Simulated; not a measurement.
**KMnP: parallel and opposed starts**

Wanted: the moments of KMnP and the energy of each order that was tried.

Calculated with an electronic-structure code; PBEsol; plane-wave spin-polarised DFT, collinear, default PAW files, self-consistent single point.

In doubt: warnings of the run leave room for a lower electronic state (steps 2, 4), so energies may not be the lowest and differences between runs may mislead.

**1. The starting structure**

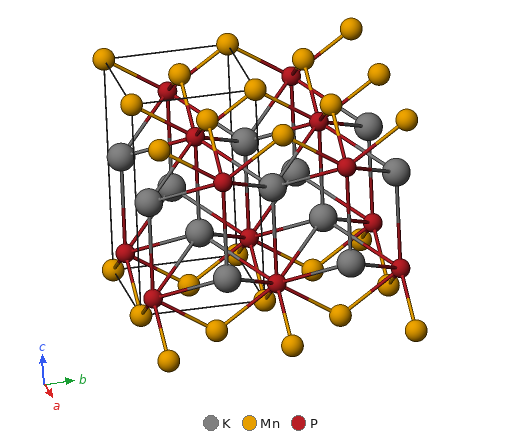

Start, viewed from a free direction; potassium grey, manganese orange, phosphorus red. 2×2×1 cells are drawn. Some periodic images of atoms are drawn too.

**2. Run 1 (ferro ++)**

The density is converged from the given moments; the state reached depends on that start.

All moments start parallel, the simplest order.

Input file input.yaml:

```yaml
crystal:
  lattice:
    - [4.275, 0.0, 0.0]
    - [0.0, 4.275, 0.0]
    - [0.0, 0.0, 7.668]
  atoms:
    - { symbol: K, position: [0.5, 0.0, 0.644] }
    - { symbol: K, position: [0.0, 0.5, 0.356] }
    - { symbol: Mn, position: [0.0, 0.0, 0.0], spin: 3.5 }
    - { symbol: Mn, position: [0.5, 0.5, 0.0], spin: 3.5 }
    - { symbol: P, position: [0.5, 0.0, 0.188] }
    - { symbol: P, position: [0.0, 0.5, 0.812] }
magnetization:
  spin_polarized: true
kpoints:
  mp_grid: { grid: [10, 10, 6] }
hamiltonian:
  xc: pbesol
scf:
  occupations: { method: fermi_dirac, width: 0.1 }
checkpoint:
  write: ground.run
  compress: false
  write_wavefunctions: false
  write_every: 100000
```

Command:

```console
> dft run input.yaml --threads 4 --pin off --max-ram 8192MiB --backend cpu --events-out ev --progress --plain --runs-dir out
```

Numbers of over 12 decimals in the logs are rounded to 6 here.

Output:

```text
Engine: dft, x86_64-unknown-linux-gnu
Pseudopotentials: kind: paw
Pseudopotential: K, paw, valence charge 9, recommended cutoff 420 eV (normal), K.paw
Pseudopotential: Mn, paw, valence charge 15, recommended cutoff 420 eV (normal), Mn.paw
Pseudopotential: P, paw, valence charge 5, recommended cutoff 420 eV (normal), P.paw
Functional definition: PBEsol
  exchange = pbesol_x
  correlation = pbesol_c
Crystal: 6 atoms, lattice volume = 140.137 Å³
Basis set: ecut = 420 eV, 2705 PW (Γ)
Bands: 39, of which v1, the nominal top of the filled ones, is band 29 counted from 1 (28 counted from 0)
Symmetry: 16 space group operations
Space group: P4/nmm (ITA 129), of the structure as read, at distance tolerance 5.2e-5 Å
Magnetic group: BNS 129.411 (UNI 1071), of the structure as read, at distance tolerance 5.2e-5 Å
k-points: 84 of 600
Non-local potential: K, projectors of the file, l = 0: 3, l = 1: 2, l = 2: 2
Non-local potential: Mn, projectors of the file, l = 0: 3, l = 1: 2, l = 2: 3, l = 3: 1
Non-local potential: P, projectors of the file, l = 0: 2, l = 1: 2, l = 2: 2
PAW form: soft (Blöchl's): semilocal exchange-correlation on the pseudo side does not see the compensation charge
PAW frozen core: K, regenerated for the run's functional, and the local potential with it (the file was generated under x = pbe(κ = 0.804, μ = 0.219515), c = pbe(β = 0.066725))
PAW frozen core: Mn, regenerated for the run's functional, and the local potential with it (the file was generated under x = pbe(κ = 0.804, μ = 0.219515), c = pbe(β = 0.066725))
PAW frozen core: P, regenerated for the run's functional, and the local potential with it (the file was generated under x = pbe(κ = 0.804, μ = 0.219515), c = pbe(β = 0.066725))
PAW one-centre angular grid: K, 110 points (default); XC on 64 Gauss nodes
PAW one-centre angular grid: Mn, 590 points (default); XC on 64 Gauss nodes
PAW one-centre angular grid: P, 110 points (default); XC on 64 Gauss nodes
Initial density: superposition of atomic densities (chi_scale 0.1, normalization cell, long waves kept (reshape's long-wave potential 0.19 eV rms))
Starting moments: Σ|m| = 7 μB on 2 of 6 sites
Initial wavefunctions: pseudopotential atomic-orbital guess
Functional: x = pbesol(κ = 0.804, μ = 0.123457), c = pbesol(β = 0.046)
SCF iter   1: F=—  HF=-12250.534552 eV  |F-HF|=—  |Δ(HF+E_count)|=         —  Δρ=3.92e-2 (↑2.62e-2 ↓3.92e-2)  dr2=2.29e0  dr2_m=1.21e0  M=8.812 μB ∫|m|=8.881 μB  β_m=0.30  ethr=3.10e-3  ⟨swp⟩=8.5  Hψ=28735  notcnv=0
Mixer restart at iter 1: flushing history
preconditioner: auto → Kerker (q_TF=auto, 2.355 Å⁻¹)  [metal: Δε(μ)=0.006 eV  Ē_g=9.681 eV  σ=0.100 eV  W_gap=0.01  n_scr=36 (ndim 8)  ℏωp=19.3 eV  f_vac=0.000  D(μ)=4.05/eV (n_scr^D=36)]
spin=Collinear: Kerker preconditioning applied to the charge; magnetization (m = ρ↑ − ρ↓) channel mixes plain (no charge-response kernel on spin).
SCF iter   2: F=—  HF=-12250.280823 eV  |F-HF|=—  |Δ(HF+E_count)|=   2.54e-1  Δρ=2.59e-2 (↑2.59e-2 ↓2.57e-2)  dr2=9.64e-1  dr2_m=7.63e-1  M=8.841 μB ∫|m|=8.930 μB  β_m=0.65  ethr=3.10e-3  ⟨swp⟩=2.2  Hψ=9237  notcnv=0  defer=23
SCF iter   3: F=—  HF=-12250.718899 eV  |F-HF|=—  |Δ(HF+E_count)|=   4.38e-1  Δρ=1.52e-2 (↑1.52e-2 ↓4.79e-3)  dr2=1.60e-1  dr2_m=1.03e-1  M=8.478 μB ∫|m|=8.692 μB  β_m=0.55  ethr=1.66e-3  ⟨swp⟩=3.6  Hψ=13852  notcnv=0  defer=22
SCF iter   4: F=—  HF=-12250.589483 eV  |F-HF|=—  |Δ(HF+E_count)|=   1.29e-1  Δρ=4.88e-3 (↑2.03e-3 ↓4.88e-3)  dr2=5.08e-2  dr2_m=7.92e-3  M=8.505 μB ∫|m|=8.716 μB  β_m=0.77  ethr=2.76e-4  ⟨swp⟩=2.5  Hψ=13565  notcnv=0  defer=39
SCF iter   5: F=—  HF=-12250.628549 eV  |F-HF|=—  |Δ(HF+E_count)|=   3.91e-2  Δρ=2.83e-3 (↑1.04e-3 ↓2.83e-3)  dr2=9.27e-3  dr2_m=3.71e-3  M=8.392 μB ∫|m|=8.630 μB  β_m=0.76  ethr=8.75e-5  ⟨swp⟩=2.5  Hψ=12889  notcnv=0  defer=47
SCF iter   6: F=—  HF=-12250.627267 eV  |F-HF|=—  |Δ(HF+E_count)|=   1.28e-3  Δρ=7.38e-4 (↑5.24e-4 ↓7.38e-4)  dr2=1.88e-3  dr2_m=3.46e-4  M=8.396 μB ∫|m|=8.638 μB  β_m=0.88  ethr=1.60e-5  ⟨swp⟩=2.0  Hψ=8830  notcnv=0  defer=47
SCF iter   7: F=—  HF=-12250.627704 eV  |F-HF|=—  |Δ(HF+E_count)|=   4.37e-4  Δρ=2.50e-4 (↑2.50e-4 ↓2.34e-4)  dr2=3.00e-4  dr2_m=5.83e-5  M=8.413 μB ∫|m|=8.655 μB  β_m=0.94  ethr=3.24e-6  ⟨swp⟩=2.0  Hψ=8384  notcnv=0  defer=47
SCF iter   8: F=—  HF=-12250.627750 eV  |F-HF|=—  |Δ(HF+E_count)|=   4.64e-5  Δρ=8.53e-5 (↑6.42e-5 ↓8.53e-5)  dr2=7.70e-5  dr2_m=4.00e-7  M=8.417 μB ∫|m|=8.660 μB  β_m=0.97  ethr=5.17e-7  ⟨swp⟩=2.0  Hψ=8487  notcnv=0  defer=47
SCF iter   9: F=—  HF=-12250.627751 eV  |F-HF|=—  |Δ(HF+E_count)|=   8.05e-7  Δρ=4.14e-5 (↑1.49e-5 ↓4.14e-5)  dr2=7.71e-6  dr2_m=5.90e-7  M=8.418 μB ∫|m|=8.661 μB  β_m=0.99  ethr=1.33e-7  ⟨swp⟩=2.2  Hψ=8370  notcnv=0  defer=47
SCF iter  10: F=—  HF=-12250.627751 eV  |F-HF|=—  |Δ(HF+E_count)|=   2.95e-7  Δρ=7.00e-6 (↑7.00e-6 ↓4.04e-6)  dr2=2.22e-7  dr2_m=1.40e-8  M=8.418 μB ∫|m|=8.661 μB  β_m=0.99  ethr=1.33e-8  ⟨swp⟩=2.2  Hψ=9044  notcnv=0  defer=47
SCF iter  11: F=-12250.627751 eV  HF=-12250.627751 eV  |F-HF|=1.76e-8  |Δ(HF+E_count)|=   5.87e-8  Δρ=4.28e-6 (↑4.28e-6 ↓1.45e-6)  dr2=4.14e-8  dr2_m=4.95e-9  M=8.418 μB ∫|m|=8.661 μB  ethr=1.72e-10  ⟨swp⟩=1.4  Hψ=17536  notcnv=0
SCF 1 converged in 11 iterations: F = -12250.627751 eV  dr2 = 4.14e-8
  greatest PAW one-centre occupation: 1.002 electrons in one spin orbital (limit 2), on the Mn atom at site 3 (counted from 0), in its partial waves of l = 1
WARN: an SCF from antiferromagnetic starting moments (0.00, 0.00, -3.82, 3.82, 0.00, 0.00 Bohr magnetons, atom by atom) was not made, by what the run has read of turns of its moments that order reads lower: the deck asks for what bars it, or types moments that do (magnetization.spin_polarized, in the input reference, names some of the keys), or the run goes by scf.lower_state_search: light, the default, which as a rule tries one only behind a close that has lost an order of both signs, or on which an open d or half-filled 4f shell of a PAW file has lost a moment that was set nearer to Hund's than to what is left; [rest of the remark cut]
SCF converged after 11 iterations
Magnetization: 8.4184 μB (33.2092 up, 24.7908 down)
Absolute magnetization: 8.6617 μB (∫|ρ↑−ρ↓|, with the PAW one-centre terms)
Spin contamination: 0.1684 ħ² per cell (⟨S²⟩ above its minimum at these occupations)
Per-site moments (μB) at R_I (Å): [(0.036525, 1.355446), (0.036525, 1.355446), (3.730262, 1.063504), (3.730262, 1.063504), (-0.021350, 1.063504), (-0.021350, 1.063504)]
Free energy (F): -12250.627751 eV
Harris-Foulkes:  -12250.627751 eV  (|F-HF|=1.76e-8)
Internal energy: -12250.492327 eV  (E = F + TS)
E sigma→0 (E₀):  -12250.560039 eV
Entropy (-TS):   -0.135424 eV (-22.571 meV/atom)
Fermi energy:    7.508439 eV
--- Per-component energies (eV) ---
  E_band       = -844.139285
  E_kinetic    = 1246.267630
  E_local      = -7673.502739  (includes V_loc(G=0)·N_el)
  E_nonlocal   = 595.535181
  E_hartree    = 3201.152397
  E_xc         = -609.283981
  E_vxc        = -731.789060  (∫ρ·V_xc dr)
  E_paw        = -5181.550327  (= ΣΔE_a)
  E_vpaw       = -682.936711  (= ΣTr[D̂ρ^β])
  E_aug_tail   = -0.000020  (compensation charges beyond the density's cutoff)
  E_ewald      = -3829.757732
  E_core_change = 0.647263  (= ΣΔE_core)
  E_smearing   = -0.135424  (= −TS)
  E_closure    = 0.000000  (closes the sum)
  Σ components = -12250.627751   (vs F -12250.627751, Δ=0.00e0)
```

Elapsed: 9.1 s, on 4 threads of Intel Xeon 6975P-C (Granite Rapids), shared host; peak memory 0.95 GiB.

Site moment by atom:

```
atom  site moment (μB)
  K1              0.04
  K2              0.04
 Mn3              3.73
 Mn4              3.73
  P5             -0.02
  P6             -0.02
```

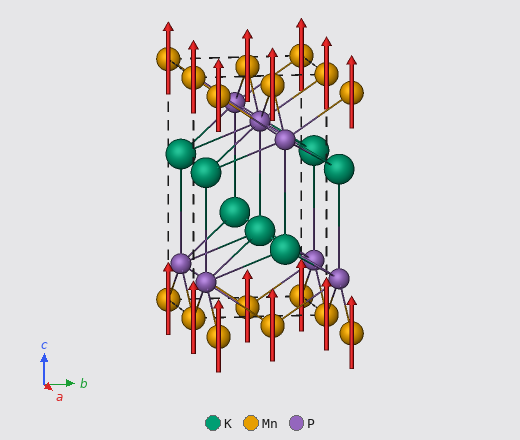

Site moment as arrows, the longest 3.73 μB. Up and down stand for the sign. Arrows give size and sign along the axis of quantisation, drawn up and down the page. 2×1×1 cells are drawn. Some periodic images of atoms are drawn too.

The run ends ferromagnetic, with moments up to 3.73 μB.

**3. Start 2: antiferro +−**

Opposed moments come next; the k mesh has the same density, so that energies compare.

input.yaml, as its differences from that of step 2:

```diff
@@ -9,3 +9,3 @@
     - { symbol: Mn, position: [0.0, 0.0, 0.0], spin: 3.5 }
-    - { symbol: Mn, position: [0.5, 0.5, 0.0], spin: 3.5 }
+    - { symbol: Mn, position: [0.5, 0.5, 0.0], spin: -3.5 }
     - { symbol: P, position: [0.5, 0.0, 0.188] }
@@ -25 +25,6 @@
   write_every: 100000
+output:
+  write_density: true
+  write_potential: true
+  elf: true
+  volumetric_format: npy
```

Output:

```text
[...]
Crystal: 6 atoms, lattice volume = 140.137 Å³
Basis set: ecut = 420 eV, 2705 PW (Γ)
Bands: 39, of which v1, the nominal top of the filled ones, is band 29 counted from 1 (28 counted from 0)
Symmetry: 8 space group operations
[...]
k-points: 84 of 600 (time reversal used)
[...]
Starting moments: Σ|m| = 7 μB on 2 of 6 sites
Starting magnetic order: antiferromagnet; an inversion exchanges its spin sublattices: spin-degenerate at every k-point
[...]
SCF iter   1: F=—  HF=-12251.456136 eV  |F-HF|=—  |Δ(HF+E_count)|=         —  Δρ=2.99e-2 (↑2.99e-2 ↓2.99e-2)  dr2=2.32e0  dr2_m=9.00e-1  M=0.000 μB ∫|m|=8.338 μB  β_m=0.30  ethr=3.10e-3  ⟨swp⟩=8.2  Hψ=29863  notcnv=0
[...]
spin=Collinear: Resta preconditioning applied to the charge; magnetization (m = ρ↑ − ρ↓) channel mixes plain (no charge-response kernel on spin).
SCF iter   2: F=—  HF=-12250.983336 eV  |F-HF|=—  |Δ(HF+E_count)|=   4.73e-1  Δρ=2.37e-2 (↑2.37e-2 ↓2.37e-2)  dr2=4.85e-1  dr2_m=6.39e-1  M=-0.000 μB ∫|m|=8.409 μB  β_m=0.55  ethr=3.10e-3  ⟨swp⟩=3.0  Hψ=10059  notcnv=0
[...]
SCF iter  13: F=-12251.504462 eV  HF=-12251.504462 eV  |F-HF|=2.26e-9  |Δ(HF+E_count)|=   2.19e-9  Δρ=6.51e-7 (↑5.72e-7 ↓6.51e-7)  dr2=2.56e-9  dr2_m=1.36e-11  M=0.000 μB ∫|m|=8.367 μB  ethr=5.81e-11  ⟨swp⟩=1.1  Hψ=14557  notcnv=0
SCF 1 converged in 13 iterations: F = -12251.504462 eV  dr2 = 2.56e-9
[...]
SCF converged after 13 iterations
an eigenvalue changed by more than its tolerance at an iteration that met the thresholds in force, so the SCF went on 1 time: the last check found none over its tolerance
Magnetization: 0.0000 μB (29.0000 up, 29.0000 down)
Absolute magnetization: 8.3669 μB (∫|ρ↑−ρ↓|, with the PAW one-centre terms)
[...]
Per-site moments (μB) at R_I (Å): [(-5.701284990923019e-8, 1.355446), (-5.7012850277845925e-8, 1.355446), (3.726035, 1.063504), (-3.726033, 1.063504), (-1.52382599054654e-6, 1.063504), (-1.5238259905468682e-6, 1.063504)]
Free energy (F): -12251.504462 eV
[...]
Internal energy: -12251.497849 eV  (E = F + TS)
E sigma→0 (E₀):  -12251.501155 eV
Entropy (-TS):   -0.006612 eV (-1.102 meV/atom)
Fermi energy:    7.563267 eV
[...]
--- Band table (eV; the first three rows and the last of 168) ---
  k-point 0 ↑: bands = [... 25 lower, 5.3913, 6.9069, 7.2328, 7.2328, 8.0627, 8.5128, 8.6448, 8.7882, ... 6 higher]
  k-point 1 ↑: bands = [... 25 lower, 5.3861, 6.7832, 7.2339, 7.2339, 8.1493, 8.4162, 8.7885, 9.0283, ... 6 higher]
  k-point 2 ↑: bands = [... 25 lower, 5.3757, 6.6105, 7.2362, 7.2362, 8.2350, 8.4671, 8.7889, 9.6113, ... 6 higher]
  k-point 83 ↓: bands = [... 25 lower, 5.1633, 5.1730, 5.8377, 5.9010, 8.1118, 8.1118, 8.6713, 8.8148, ... 6 higher]
```

Wall time 18 s (4 threads); peak memory 0.98 GiB.

Site moment by atom:

```
atom  site moment (μB)
  K1              0.00
  K2              0.00
 Mn3              3.73
 Mn4             -3.73
  P5              0.00
  P6              0.00
```

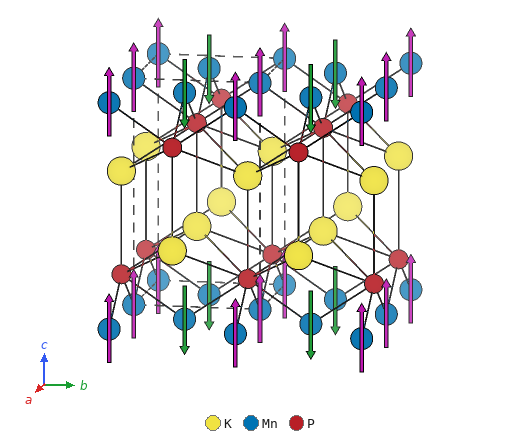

Site moment as arrows, the longest 3.73 μB. Up and down stand for the sign. Arrows give size and sign along the axis of quantisation, drawn up and down the page. The two directions have two colours. 2×2×1 cells are drawn. Some periodic images of atoms are drawn too.

The run ends antiferromagnetic, with moments up to 3.73 μB, 146 meV an atom below the first run in free energy.

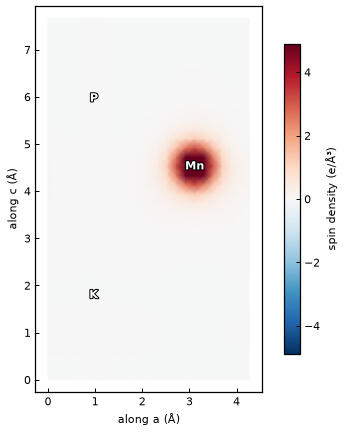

Spin density in the ac plane at fractional y = 0.000, with atoms of K and Mn and P within 0.2 Å of it. The map starts off the cell's origin, so that atoms lie inside it.

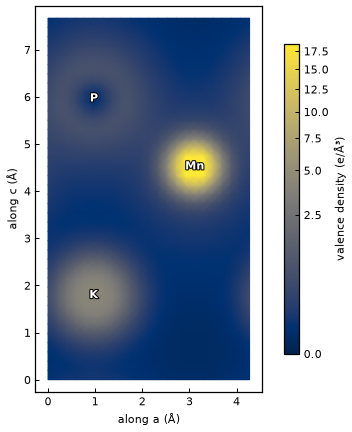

Valence density in the ac plane at fractional y = 0.000, with atoms of K and Mn and P within 0.2 Å of it. It is the smooth field of the valence electrons, not physical close to the nuclei. The map starts off the cell's origin, so that atoms lie inside it. The colour scale is stretched toward low values.

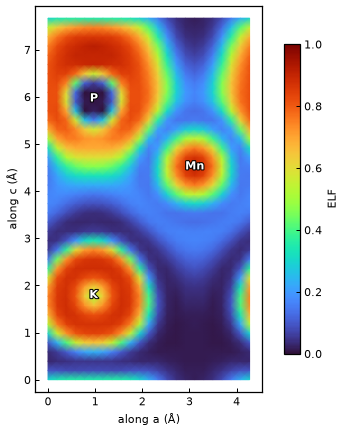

ELF in the ac plane at fractional y = 0.000, with atoms of K and Mn and P within 0.2 Å of it. It is the smooth field of the valence electrons, not physical close to the nuclei. The map starts off the cell's origin, so that atoms lie inside it.

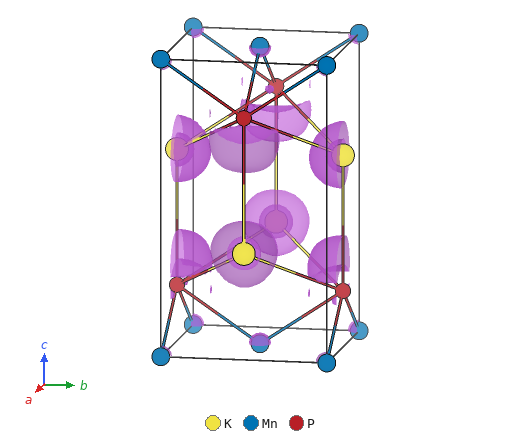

Surface of ELF = 0.83.

**4. Run 3 (antiferro q=(0,1/2,0) +−+−)**

Wavevectors q are in fractions of the reciprocal vectors of the first cell as typed.

The cell is doubled to 12 atoms to hold this order.

input.yaml, the sections that differ from step 3:

```yaml
crystal:
  lattice:
    - [4.275, 0.0, 0.0]
    - [0.0, 8.55, 0.0]
    - [0.0, 0.0, 7.668]
  atoms:
    - { symbol: K, position: [0.5, 0.0, 0.644] }
    - { symbol: K, position: [0.5, 0.5, 0.644] }
    - { symbol: K, position: [0.0, 0.25, 0.356] }
    - { symbol: K, position: [0.0, 0.75, 0.356] }
    - { symbol: Mn, position: [0.0, 0.0, 0.0], spin: 3.5 }
    - { symbol: Mn, position: [0.0, 0.5, 0.0], spin: -3.5 }
    - { symbol: Mn, position: [0.5, 0.25, 0.0], spin: 3.5 }
    - { symbol: Mn, position: [0.5, 0.75, 0.0], spin: -3.5 }
    - { symbol: P, position: [0.5, 0.0, 0.188] }
    - { symbol: P, position: [0.5, 0.5, 0.188] }
    - { symbol: P, position: [0.0, 0.25, 0.812] }
    - { symbol: P, position: [0.0, 0.75, 0.812] }
kpoints:
  mp_grid: { grid: [10, 5, 6] }
# magnetization, hamiltonian, scf, checkpoint: as in step 3
# output: removed
```

Output:

```text
[...]
Crystal: 12 atoms, lattice volume = 280.275 Å³
Basis set: ecut = 420 eV, 5435 PW (Γ)
Bands: 78, of which v1, the nominal top of the filled ones, is band 58 counted from 1 (57 counted from 0)
Symmetry: 4 space group operations
[...]
k-points: 96 of 300
[...]
Starting moments: Σ|m| = 14 μB on 4 of 12 sites
[...]
Free energy (F): -24502.258829 eV
[...]
Internal energy: -24502.147599 eV  (E = F + TS)
E sigma→0 (E₀):  -24502.203214 eV
Entropy (-TS):   -0.111230 eV (-9.269 meV/atom)
Fermi energy:    7.557124 eV
[...]
[key lines of the parts left out:]
SCF converged after 12 iterations
Magnetization: 0.0000 μB (58.0000 up, 58.0000 down)
```

The job ended after 47 s (4 threads; peak memory 2.6 GiB).

(Continued in part 2 of 2.)

[Logs and program files are shortened in this print: banners, set-up blocks, solver, clock and traceback lines can be left out without a mark of their own.]

[Logs are printed without paths, hosts, clocks, repeated set-up lines and the standing remarks that a program may print on its own settings, such as how far it seeks lower states.]

[Hosts, paths, dates, database ids (printed as entryN), source tags and the programs' standing remarks are cut or masked in the printed files.]

[Where a cell is said to come from a database of computed structures, the database is the Materials Project.]
